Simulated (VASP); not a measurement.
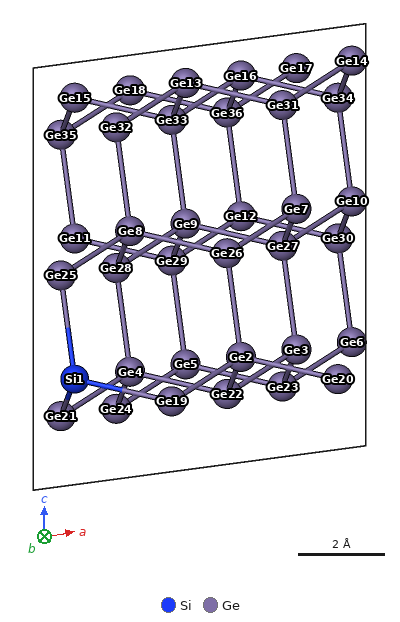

Figure 1. The structure (ball-and-stick view of the reduced cell, along the b axis; atoms are numbered from 1 in the order of the input). An atom can appear more than once, as a periodic image. Near neighbours in the periodic cell (some may lie outside the picture): Si has 4 Ge at 2.45 Å; Ge has 4 Ge at 2.45 Å; Ge has 3 Ge at 2.45 Å and 1 Si at 2.45 Å.

Single-point calculation, with input and output: Ge35Si (part 1 of 4)

Ge35Si (defect cell, 36 atoms in the cell), computed with Kohn-Sham DFT of a periodic cell, LDA, VASP PAW LDA potentials, recommended, no spin polarisation (VASP 6.6.1).

The structure derives from an entry of the Crystallography Open Database. It belongs to a series of runs on one base structure; here: grid = ENCUT=280 dk=0.45 cell=3x3x2 ISMEAR=0 SIGMA=0.05 LREAL=Auto EDIFF=1e-06.

### INCAR
```
SYSTEM = SiGe35
  PREC = Accurate
  ENCUT = 280
  EDIFF = 1E-6
  ISMEAR = 0
  SIGMA = 0.05
  LREAL = Auto
  LASPH = .True.
  NELM = 120
  ALGO = Fast
  ISIF = 2
  LWAVE = .False.
  LCHARG = .False.
  GGA = CA
  NBANDS = 259
  NCORE = 1
  KPAR = 2
```

### KPOINTS
```
Automatic mesh
0
Gamma
  2 2 3
  0 0 0
```

### POSCAR
```
SiGe35
1.0
    0.0000000000      8.4867300000      8.4867300000
    8.4867300000      0.0000000000      8.4867300000
    5.6578200000      5.6578200000      0.0000000000
Si Ge
1 35
Direct
    0.2500000000      0.2500000000      0.3750000000
    0.2500000000      0.2500000000      0.8750000000
    0.2500000000      0.5833333333      0.3750000000
    0.2500000000      0.5833333333      0.8750000000
    0.2500000000      0.9166666667      0.3750000000
    0.2500000000      0.9166666667      0.8750000000
    0.5833333333      0.2500000000      0.3750000000
    0.5833333333      0.2500000000      0.8750000000
    0.5833333333      0.5833333333      0.3750000000
    0.5833333333      0.5833333333      0.8750000000
    0.5833333333      0.9166666667      0.3750000000
    0.5833333333      0.9166666667      0.8750000000
    0.9166666667      0.2500000000      0.3750000000
    0.9166666667      0.2500000000      0.8750000000
    0.9166666667      0.5833333333      0.3750000000
    0.9166666667      0.5833333333      0.8750000000
    0.9166666667      0.9166666667      0.3750000000
    0.9166666667      0.9166666667      0.8750000000
    0.1666666667      0.1666666667      0.2500000000
    0.1666666667      0.1666666667      0.7500000000
    0.1666666667      0.5000000000      0.2500000000
    0.1666666667      0.5000000000      0.7500000000
    0.1666666667      0.8333333333      0.2500000000
    0.1666666667      0.8333333333      0.7500000000
    0.5000000000      0.1666666667      0.2500000000
    0.5000000000      0.1666666667      0.7500000000
    0.5000000000      0.5000000000      0.2500000000
    0.5000000000      0.5000000000      0.7500000000
    0.5000000000      0.8333333333      0.2500000000
    0.5000000000      0.8333333333      0.7500000000
    0.8333333333      0.1666666667      0.2500000000
    0.8333333333      0.1666666667      0.7500000000
    0.8333333333      0.5000000000      0.2500000000
    0.8333333333      0.5000000000      0.7500000000
    0.8333333333      0.8333333333      0.2500000000
    0.8333333333      0.8333333333      0.7500000000
```

Machine: 4 threads of Intel Xeon @ 2.90GHz (Ice Lake), 360 GiB of memory available, shared host.

Run as:
```bash
cat potpaw_LDA.64/Si/POTCAR potpaw_LDA.64/Ge_d/POTCAR > POTCAR
mpirun -np 4 vasp_std > vasp.out
```

### OSZICAR
```
N       E                     dE             d eps       ncg     rms          rms(c)
DAV:   1     0.725603111199E+04    0.72560E+04   -0.15428E+05  3264   0.355E+03
DAV:   2     0.144506945856E+04   -0.58110E+04   -0.57549E+04  3120   0.879E+02
DAV:   3     0.930381253755E+01   -0.14358E+04   -0.14047E+04  3320   0.257E+02
DAV:   4    -0.180077226860E+03   -0.18938E+03   -0.18458E+03  3448   0.908E+01
DAV:   5    -0.189098740238E+03   -0.90215E+01   -0.89253E+01  3328   0.193E+01    0.147E+01
RMM:   6    -0.187104388451E+03    0.19944E+01   -0.35633E+00  3655   0.473E+00    0.833E+00
RMM:   7    -0.186082941049E+03    0.10214E+01   -0.28115E+00  3683   0.390E+00    0.616E-01
RMM:   8    -0.186157367169E+03   -0.74426E-01   -0.75914E-01  3802   0.171E+00    0.593E-01
RMM:   9    -0.186178766063E+03   -0.21399E-01   -0.20779E-01  5009   0.800E-01    0.700E-01
RMM:  10    -0.186182163101E+03   -0.33970E-02   -0.38075E-02  4694   0.207E-01    0.596E-01
RMM:  11    -0.186184589799E+03   -0.24267E-02   -0.15712E-02  3774   0.179E-01    0.268E-01
RMM:  12    -0.186184797386E+03   -0.20759E-03   -0.99855E-03  3819   0.199E-01    0.259E-01
RMM:  13    -0.186185201011E+03   -0.40362E-03   -0.54332E-03  3936   0.665E-02    0.186E-01
RMM:  14    -0.186185466219E+03   -0.26521E-03   -0.37208E-03  4693   0.289E-02    0.124E-01
RMM:  15    -0.186185637465E+03   -0.17125E-03   -0.26131E-03  3708   0.205E-02    0.570E-02
RMM:  16    -0.186185804031E+03   -0.16657E-03   -0.20554E-03  3809   0.159E-02    0.124E-02
RMM:  17    -0.186185944285E+03   -0.14025E-03   -0.14405E-03  3246   0.112E-02    0.103E-02
RMM:  18    -0.186186056235E+03   -0.11195E-03   -0.11404E-03  2558   0.749E-03    0.757E-03
RMM:  19    -0.186186139924E+03   -0.83689E-04   -0.84379E-04  2520   0.452E-03    0.199E-03
RMM:  20    -0.186186206530E+03   -0.66606E-04   -0.66668E-04  1913   0.295E-03    0.260E-03
RMM:  21    -0.186186256586E+03   -0.50056E-04   -0.50109E-04  2020   0.268E-03    0.528E-03
RMM:  22    -0.186186296064E+03   -0.39478E-04   -0.39695E-04  1909   0.226E-03    0.101E-03
RMM:  23    -0.186186325943E+03   -0.29879E-04   -0.29999E-04  2034   0.217E-03    0.249E-03
RMM:  24    -0.186186349513E+03   -0.23571E-04   -0.23692E-04  1764   0.173E-03    0.116E-03
RMM:  25    -0.186186367351E+03   -0.17838E-04   -0.17941E-04   720   0.143E-03    0.127E-03
RMM:  26    -0.186186381541E+03   -0.14190E-04   -0.14295E-04  1040   0.218E-03    0.100E-03
RMM:  27    -0.186186392307E+03   -0.10765E-04   -0.10848E-04   897   0.170E-03    0.136E-03
RMM:  28    -0.186186400770E+03   -0.84633E-05   -0.85450E-05   791   0.147E-03    0.145E-03
RMM:  29    -0.186186407172E+03   -0.64023E-05   -0.64781E-05   831   0.166E-03    0.160E-03
RMM:  30    -0.186186412257E+03   -0.50854E-05   -0.51936E-05  1040   0.227E-03    0.166E-03
RMM:  31    -0.186186416115E+03   -0.38574E-05   -0.39157E-05   774   0.149E-03    0.177E-03
RMM:  32    -0.186186419147E+03   -0.30318E-05   -0.30845E-05   828   0.159E-03    0.185E-03
RMM:  33    -0.186186421455E+03   -0.23086E-05   -0.23722E-05   893   0.185E-03    0.193E-03
RMM:  34    -0.186186423289E+03   -0.18334E-05   -0.18905E-05   839   0.169E-03    0.201E-03
RMM:  35    -0.186186424676E+03   -0.13873E-05   -0.14333E-05   811   0.150E-03    0.208E-03
RMM:  36    -0.186186425754E+03   -0.10776E-05   -0.11182E-05   795   0.153E-03    0.214E-03
RMM:  37    -0.186186426597E+03   -0.84339E-06   -0.90032E-06   853   0.180E-03
   1 F= -.18618643E+03 E0= -.18618255E+03  d E =-.775121E-02
```

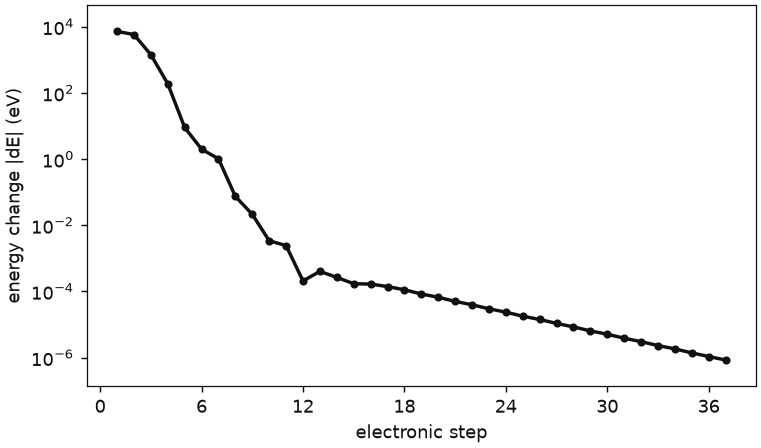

Figure 2. Convergence of the self-consistent field: energy change |dE| against the electronic step. It takes 37 electronic steps.

### Parts of OUTCAR
```
SYSTEM = SiGe35
   PREC = Accurate
   ENCUT = 280
   EDIFF = 1E-6
   ISMEAR = 0
   LREAL = Auto
   LASPH = .True.
   NELM = 120
   ISIF = 2
   GGA = CA

 Found      6 irreducible k-points:

 Following reciprocal coordinates:
            Coordinates               Weight
  0.000000  0.000000  0.000000      1.000000
  0.500000  0.000000  0.000000      2.000000
  0.500000  0.500000  0.000000      1.000000
  0.000000  0.000000  0.333333      2.000000
  0.500000  0.000000  0.333333      4.000000
  0.500000  0.500000  0.333333      2.000000
   k-points           NKPTS =      6   k-points in BZ     NKDIM =      6   number of bands    NBANDS=    260
   number of dos      NEDOS =    301   number of ions     NIONS =     36
   total plane-waves  NPLWV = 235200
   dimension x,y,z NGX =    70 NGY =   70 NGZ =   48
   dimension x,y,z NGXF=   140 NGYF=  140 NGZF=   96
   ions per type =               1  35
   NGX,Y,Z   is equivalent  to a cutoff of   9.70,  9.70,  9.97 a.u.
   NGXF,Y,Z  is equivalent  to a cutoff of  19.39, 19.39, 19.95 a.u.
 SYSTEM =  SiGe35
   PREC   = accura    normal or accurate (medium, high low for compatibility)
   ISTART =      0    job   : 0-new  1-cont  2-samecut
   ICHARG =      2    charge: 1-file 2-atom 10-const
   ISPIN  =      1    spin polarized calculation?
   LNONCOLLINEAR =      F non collinear calculations
   LSORBIT =      F    spin-orbit coupling
   LASPH  =      T    aspherical Exc in radial PAW
   ENCUT  =  280.0 eV  20.58 Ry    4.54 a.u.  16.38 16.38 10.92*2*pi/ulx,y,z
   NELM   =    120;   NELMIN=  2; NELMDL= -5     # of ELM steps
   EDIFF  = 0.1E-05   stopping-criterion for ELM
   LREAL  =      T    real-space projection
   EDIFFG = 0.1E-04   stopping-criterion for IOM
   NSW    =      0    number of steps for IOM
   IBRION =     -1    ionic relax: 0-MD 1-quasi-New 2-CG
   NFREE  =      0    steps in history (QN), initial steepest desc. (CG)
   ISIF   =      2    stress and relaxation
   ISYM   =      2    0-nonsym 1-usesym 2-fastsym
   POTIM  = 0.5000    time-step for ionic-motion
   TEBEG  =    0.0;   TEEND  =   0.0 temperature during run
   PSTRESS=    0.0 pullay stress
   NELECT =     494.0000    total number of electrons
   NUPDOWN=      -1.0000    fix difference up-down
   EMIN   =  10.00;   EMAX   =-10.00  energy-range for DOS
   EFERMI =   0.00;   METHOD = LEGACY
   ISMEAR =     0;   SIGMA  =   0.05  broadening in eV -4-tet -1-fermi 0-gaus
   EFERMI_NEDOS =   21; number of points for ismear=-14 and -15
   IALGO  =     68    algorithm
   IMIX   =      4    mixing-type and parameters
     AMIX     =   0.40;   BMIX     =  1.00
     AMIX_MAG =   1.60;   BMIX_MAG =  1.00
  volume/ion in A,a.u.               =      22.64       152.78
  Fermi-wavevector in a.u.,A,eV,Ry     =   1.385470  2.618159 26.116759  1.919528
  Thomas-Fermi vector in A             =   2.509877
   LORBIT       =      0    0 simple, 1 ext, 2 COOP (PROOUT), +10 PAW based schemes
   GGA     = CA    functional components
   LHFCALC =     F    Hartree Fock is set to
   AEXX    =    0.0000 exact exchange contribution
   IVDW    =     0    specifies the selected vdW correction
   LEPSILON=     F    determine dielectric tensor
   LRPA    =     F    only Hartree local field effects (RPA)
 non-spin polarized calculation
 RMM-DIIS sequential band-by-band and
 Gauss-broadening in eV      SIGMA  =   0.05
  energy-cutoff  :      280.00
  volume of cell :      815.00
 maximum number of plane-waves:      8737
 NGX is ok and might be reduce to    70
   NGX = 33   NGY = 33   NGZ = 21

 number of electron     493.9999847 magnetization

 Free energy of the ion-electron system (eV)
  ---------------------------------------------------
  ext. energy  EPLUGINS =         0.00000000
  ---------------------------------------------------
  free energy    TOTEN  =      -186.18642660 eV

  energy without entropy =     -186.17867539  energy(sigma->0) =     -186.18255099

 E-fermi :   4.7380     XC(G=0): -10.2520     alpha+bet :-10.3362

 val. band max:        4.7257103214   @ k =   0.0000   0.0000   0.0000
 cond. band min:       4.8082308644   @ k =   0.0000   0.0000   0.0000
 fundamental gap:      0.0825205431
 Fermi energy:         4.7380258525

 k-point     1 :       0.0000    0.0000    0.0000
  band No.  band energies     occupation
      1     -20.2926      2.00000
      2     -20.2923      2.00000
      3     -20.2886      2.00000
      4     -20.2878      2.00000
      5     -20.2855      2.00000
      6     -20.2844      2.00000
      7     -20.2832      2.00000
      8     -20.2823      2.00000
      9     -20.2801      2.00000
     10     -20.2787      2.00000
     11     -20.2775      2.00000
     12     -20.2766      2.00000
     13     -20.2761      2.00000
     14     -20.2757      2.00000
     15     -20.2735      2.00000
     16     -20.2728      2.00000
     17     -20.2715      2.00000
     18     -20.2696      2.00000
     19     -20.2687      2.00000
     20     -20.2683      2.00000
     21     -20.2665      2.00000
     22     -20.2663      2.00000
     23     -20.2653      2.00000
     24     -20.2646      2.00000
     25     -20.2631      2.00000
     26     -20.2625      2.00000
     27     -20.2624      2.00000
     28     -20.2622      2.00000
     29     -20.2605      2.00000
     30     -20.2604      2.00000
     31     -20.2595      2.00000
     32     -20.2507      2.00000
     33     -20.2491      2.00000
     34     -20.2478      2.00000
     35     -20.2437      2.00000
     36     -20.2382      2.00000
     37     -20.2358      2.00000
     38     -20.2329      2.00000
     39     -20.2287      2.00000
     40     -20.2281      2.00000
     41     -20.2269      2.00000
     42     -20.2149      2.00000
     43     -20.2089      2.00000
     44     -20.2079      2.00000
     45     -20.2069      2.00000
     46     -20.2066      2.00000
     47     -20.2036      2.00000
     48     -20.2009      2.00000
     49     -20.1990      2.00000
     50     -20.1894      2.00000
     51     -20.1884      2.00000
     52     -20.1823      2.00000
     53     -20.1801      2.00000
     54     -20.1738      2.00000
     55     -20.1730      2.00000
     56     -20.1711      2.00000
     57     -20.1692      2.00000
     58     -20.1671      2.00000
     59     -20.1670      2.00000
     60     -20.1662      2.00000
     61     -20.1660      2.00000
     62     -20.1652      2.00000
     63     -20.1617      2.00000
     64     -20.1608      2.00000
     65     -20.1549      2.00000
     66     -20.1491      2.00000
     67     -20.1471      2.00000
     68     -20.1457      2.00000
     69     -20.1454      2.00000
     70     -20.1403      2.00000
     71     -20.1392      2.00000
     72     -20.1376      2.00000
     73     -20.1353      2.00000
     74     -20.1349      2.00000
     75     -20.1294      2.00000
     76     -20.1290      2.00000
     77     -20.1240      2.00000
     78     -20.1220      2.00000
     79     -20.1211      2.00000
     80     -20.1198      2.00000
     81     -20.1169      2.00000
     82     -20.1133      2.00000
     83     -20.1129      2.00000
     84     -20.1092      2.00000
     85     -20.1072      2.00000
     86     -20.1045      2.00000
     87     -20.1034      2.00000
     88     -20.1011      2.00000
     89     -20.1007      2.00000
     90     -20.0958      2.00000
     91     -20.0937      2.00000
     92     -20.0908      2.00000
     93     -20.0906      2.00000
     94     -20.0870      2.00000
     95     -20.0838      2.00000
     96     -20.0793      2.00000
     97     -20.0778      2.00000
     98     -20.0764      2.00000
     99     -20.0690      2.00000
    100     -20.0682      2.00000
    101     -20.0649      2.00000
    102     -20.0645      2.00000
    103     -20.0604      2.00000
    104     -20.0585      2.00000
    105     -20.0571      2.00000
    106     -20.0563      2.00000
    107     -20.0536      2.00000
    108     -20.0488      2.00000
    109     -20.0434      2.00000
    110     -20.0416      2.00000
    111     -20.0392      2.00000
    112     -20.0365      2.00000
    113     -20.0359      2.00000
    114     -20.0345      2.00000
    115     -20.0336      2.00000
    116     -20.0329      2.00000
    117     -20.0325      2.00000
    118     -20.0320      2.00000
    119     -20.0307      2.00000
    120     -20.0298      2.00000
    121     -20.0286      2.00000
    122     -20.0283      2.00000
    123     -20.0259      2.00000
    124     -20.0255      2.00000
    125     -20.0239      2.00000
    126     -20.0237      2.00000
    127     -20.0229      2.00000
    128     -20.0202      2.00000
    129     -20.0197      2.00000
    130     -20.0182      2.00000
    131     -20.0152      2.00000
    132     -20.0139      2.00000
    133     -20.0122      2.00000
    134     -20.0120      2.00000
    135     -20.0056      2.00000
    136     -20.0017      2.00000
    137     -20.0013      2.00000
    138     -19.9901      2.00000
    139     -19.9881      2.00000
    140     -19.9880      2.00000
    141     -19.9853      2.00000
    142     -19.9831      2.00000
    143     -19.9816      2.00000
    144     -19.9737      2.00000
    145     -19.9618      2.00000
    146     -19.9608      2.00000
    147     -19.9606      2.00000
    148     -19.9601      2.00000
    149     -19.9595      2.00000
    150     -19.9573      2.00000
    151     -19.9570      2.00000
    152     -19.9564      2.00000
    153     -19.9556      2.00000
    154     -19.9538      2.00000
    155     -19.9538      2.00000
    156     -19.9497      2.00000
    157     -19.9490      2.00000
    158     -19.9469      2.00000
    159     -19.9451      2.00000
    160     -19.9444      2.00000
    161     -19.9438      2.00000
    162     -19.9438      2.00000
    163     -19.9429      2.00000
    164     -19.9410      2.00000
    165     -19.9406      2.00000
    166     -19.9392      2.00000
    167     -19.9384      2.00000
    168     -19.9366      2.00000
    169     -19.9351      2.00000
    170     -19.9345      2.00000
    171     -19.9332      2.00000
    172     -19.9322      2.00000
    173     -19.9309      2.00000
    174     -19.9249      2.00000
    175     -19.9244      2.00000
    176      -8.0404      2.00000
    177      -6.7993      2.00000
    178      -6.7958      2.00000
    179      -6.7942      2.00000
    180      -6.7163      2.00000
    181      -6.2844      2.00000
    182      -6.2526      2.00000
    183      -6.1344      2.00000
    184      -6.0853      2.00000
    185      -5.9380      2.00000
    186      -5.2204      2.00000
    187      -5.2165      2.00000
    188      -5.2160      2.00000
    189      -5.1692      2.00000
    190      -5.0858      2.00000
    191      -5.0836      2.00000
    192      -5.0804      2.00000
    193      -4.8994      2.00000
    194      -3.1676      2.00000
    195      -3.1525      2.00000
    196      -3.1375      2.00000
    197      -3.0963      2.00000
    198      -2.9959      2.00000
    199      -2.9938      2.00000
    200      -2.9935      2.00000
    201      -2.9165      2.00000
    202      -2.8028      2.00000
    203      -2.1670      2.00000
    204      -2.1141      2.00000
    205      -1.5086      2.00000
    206      -1.4743      2.00000
    207      -1.3942      2.00000
    208      -1.3915      2.00000
    209      -1.3863      2.00000
    210      -1.2638      2.00000
    211       0.2666      2.00000
    212       0.2699      2.00000
    213       0.5725      2.00000
```
